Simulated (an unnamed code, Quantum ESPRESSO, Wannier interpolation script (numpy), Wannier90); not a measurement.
# VPt2: Hall conductivities by two programs, part 2 of 2

The same cell of VPt2 goes through two programs. Which numbers are robust?

unnamed code, and Quantum ESPRESSO with Wannier90; PBEsol, plane waves, spinors with spin–orbit coupling; Wannier interpolation.

So far. Step 4 (Berry-phase sums): On the meshes from coarse to fine the spin Hall component z:xy at 300 K reads 102, 127 and 125 (hbar/e) S/cm. The last step changes it by about 2 %. Step 5 (SCF on spinors, Quantum ESPRESSO): The run, held to time reversal, converged; its Fermi energy lies at 21.93 eV on this program's zero.

**9. Interpolation on dense meshes**

Level of this step: Wannier interpolation of PBEsol plane-wave DFT on spinors with spin-orbit coupling, PseudoDojo norm-conserving fully relativistic potentials; rigid bands, intrinsic parts (Wannier interpolation script (numpy)).

The same sums are made on Wannier90's model.

A script takes Wannier90's subspace and gauge as they are, with no iterations of its own, and reads the exact spin matrices. Pairs of states closer than 0.02 eV are damped in the spin and orbital sums (the key broadening serves the optics alone). Meshes are rounded to multiples of the Wannier mesh, and the results are averaged over the point group, which imposes its zeros and equalities. The key l_leaves_out drops the listed p shells from the orbital operator. 

Input file berry.in:

```
seed = w
model = wannier90
reduce_mesh = true
fermi_energy = 21.93474
temperature = 300
threads = 4
electrons = 25
meshes = 12 12 12  30 30 30  48 48 48
outer_window = 11.94 65.36
frozen_window = 11.94 24.93
l_leaves_out = 2 5 8  # p shells of the metals
broadening = 0.2
```

On the command line:

```bash
$ python berry.py berry.in
```

The log of the run:

```text
Wannier interpolation of Berry-phase quantities

 bands 110, functions 54, k-points 216 (6 6 6), neighbours 10
 states in the outer window: 100 to 108; frozen: 32 to 36
 subspace: Omega_I = 42.1463 A^2 [...]; least singular value of the projections 1.29e-01; [...]; share on the trial orbitals 0.9927
 total spread 53.6771 A^2
   n      centre (A)                     spread (A^2)
   1   -0.5743    0.0542    0.3587     1.1258
   2    0.4259    0.4886    0.1440     1.2102
   3   -0.2771    0.0292   -0.6226     1.1156
   4    0.1198    0.0462   -0.6767     1.1165
   5    0.6487    0.0200    0.2160     1.0905
   6   -0.6906    0.1108    0.0621     1.1696
[...]
sums are averaged over 16 operations of the point group (8 with time reversal)
 Fermi level of the model for 25 electrons at 300 K: 21.9219 eV (-13 meV from the typed one)
 model ready after 32 s

 anomalous Hall conductivity at the Fermi level (S/cm)
   mesh            T = 0: yz          zx          xy    |  T: yz          zx          xy       seconds   points summed
   12   12   12          0.0         0.0         0.0  |         0.0         0.0         0.0       7.0      1728
   30   30   30          0.0         0.0         0.0  |         0.0         0.0         0.0      18.9      5832
   48   48   48          0.0         0.0         0.0  |         0.0         0.0         0.0      62.3     20520
 mesh 12 12 12: spin Hall z:xy x:yz y:zx      95.9     507.7     375.0; orbital    2240.3    1347.4    2025.6; Nernst   0.000   0.000   0.000
 mesh 30 30 30: spin Hall z:xy x:yz y:zx     117.1     458.8     331.1; orbital    2280.2    1280.0    2031.3; Nernst   0.000   0.000   0.000
 mesh 48 48 48: spin Hall z:xy x:yz y:zx     118.7     457.4     326.1; orbital    2282.5    1282.2    2023.7; Nernst   0.000   0.000   0.000
 largest part removed by the averaging on the shifted mesh 12 12 12 (noise of model and mesh): ahc 6, shc 13, ohc 79

 at the Fermi level, T = 300 K: states below 24.997, density of states 2.138 /eV a cell
[...]
plasma energies xx yy zz (eV):    7.135    4.792    2.924
[...]
spin Hall conductivity ((hbar/e) S/cm); rows current, columns field
   x         0.0        0.0        0.0
             0.0        0.0      457.4
             0.0     -391.0        0.0
   y         0.0        0.0     -369.5
             0.0        0.0        0.0
           326.1        0.0        0.0
   z         0.0      118.7        0.0
          -185.0        0.0        0.0
             0.0        0.0        0.0
 orbital (atom-centred) Hall conductivity ((hbar/e) S/cm); rows current, columns field
   x         0.0        0.0        0.0
             0.0        0.0     1282.2
             0.0    -2569.1        0.0
   y         0.0        0.0    -2539.2
             0.0        0.0        0.0
          2023.7        0.0        0.0
   z         0.0     2282.5        0.0
         -2224.1        0.0        0.0
             0.0        0.0        0.0
[...]
done after 120 s
```

Run time: 2 min. Hardware: 4 threads of Intel Xeon at 2.70GHz, shared host; peak memory 1.9 GiB.

The model follows the run's bands within 1.5 eV of the Fermi energy to 4.5 meV r.m.s. and 37 meV at worst, inside the 50 and 400 meV that were set as limits.

On the meshes from coarse to fine the spin Hall component z:xy at 300 K reads 96, 117 and 119 (hbar/e) S/cm. The last step changes it by about 1 %.

**10. Side by side**

Potentials: PAW in the unnamed code, norm-conserving in Quantum ESPRESSO. Cutoffs 420 and 966 eV, self-consistent meshes 9×9×9 and 9×9×9, smearing 0.05 and 0.05 eV.

| quantity | unnamed code | Quantum ESPRESSO |
| --- | --- | --- |
| spin Hall conductivity ((hbar/e) S/cm) | 125 | 119 |
| miss along the path near the Fermi energy, r.m.s. (eV) | 0.002753 | 0.0045 |

The runs together, line x:yz. Table of spin Hall conductivity, x:yz by shift of the Fermi energy, zero at the neutral filling; values in (hbar/e) S/cm:

| shift of the Fermi energy (eV) | unnamed code | Quantum ESPRESSO |
| --- | --- | --- |
| -1.50 | 48.6 | 43 |
| -1.25 | 233 | 226 |
| -1.00 | 586 | 586 |
| -0.75 | 195 | 189 |
| -0.50 | 114 | 112 |
| -0.25 | 333 | 326 |
| 0.00 | 466 | 457 |
| 0.25 | 486 | 476 |
| 0.50 | 427 | 417 |
| 0.75 | 479 | 474 |
| 1.00 | 1156 | 1146 |
| 1.25 | 1428 | 1396 |
| 1.50 | 1893 | 1870 |

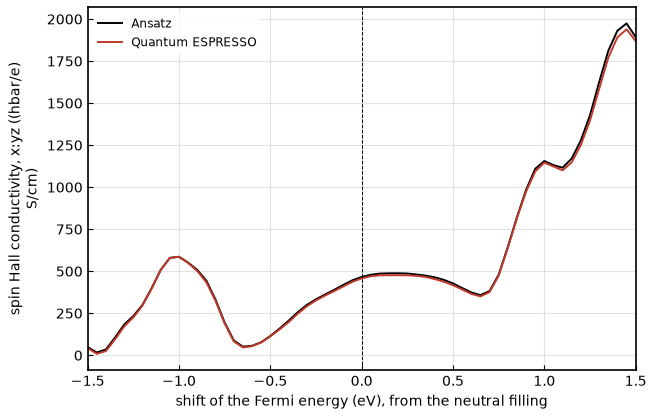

Spin Hall conductivity, x:yz against shift of the Fermi energy.

**11. A check by hand**

The volume an atom is 14.39 Å³, and its cube root, d = 2.43 Å, serves as a length scale. One conductance quantum over that length gives (e²/h)/d = 3.874×10⁻⁵ S / 2.43×10⁻⁸ cm = 1594 S/cm. The computed 119 (ħ/e) × S/cm is 0.07 of that. For a sample with a resistivity of 50 μΩ cm (σ = 2×10⁴ S/cm, a value assumed for the example) the spin Hall angle, θ = (2e/ħ) σ_s/σ, would be 2 × 119/20000 = 1.2 %; authors who leave out the factor 2 quote half of that.

**12. Results**

```json
{
  "spin Hall conductivity, the unnamed code": "125 (hbar/e) S/cm",
  "spin Hall conductivity, Quantum ESPRESSO": "119 (hbar/e) S/cm"
}
```

In words: The spin Hall conductivities, 125 and 119, differ by 4.8 % of the larger. Along the transition series the intrinsic spin Hall conductivity tends to be negative up to about seven s and d electrons an atom and positive beyond, following the sign of L·S. This crystal has 8.3, near the change of sign. Over the scan the two curves (x:yz) lie furthest apart at a shift of 1.35 eV (1810 against 1770), which is 2.1 % of the larger curve's peak. Both models are summed by one script on like meshes, so this tests the states and the Wannier functions, not the sum. The spin operators differ too: projected for the unnamed code, exact for Quantum ESPRESSO. The orbital Hall values in the logs, 3695 and 2282, rest on different operators (the key l_leaves_out is set in one alone) and can't be compared. Only the intrinsic part is computed; wherever there are carriers, scattering adds side-jump and skew parts of either sign.

[Logs and program files are shortened in this print: banners, set-up blocks, solver, clock and traceback lines can be left out without a mark of their own.]

[Logs are printed without paths, hosts, clocks, repeated set-up lines and the standing remarks that a program may print on its own settings, such as how far it seeks lower states.]

[Hosts, paths, dates, database ids (printed as entryN), source tags and the programs' standing remarks are cut or masked in the printed files.]

[Where a cell is said to come from a database of computed structures, the database is the Materials Project.]

[Lattice constants of own cells that a recipe calls measured were typed without a cited source.]

[This study's Quantum ESPRESSO runs used version 7.5.]
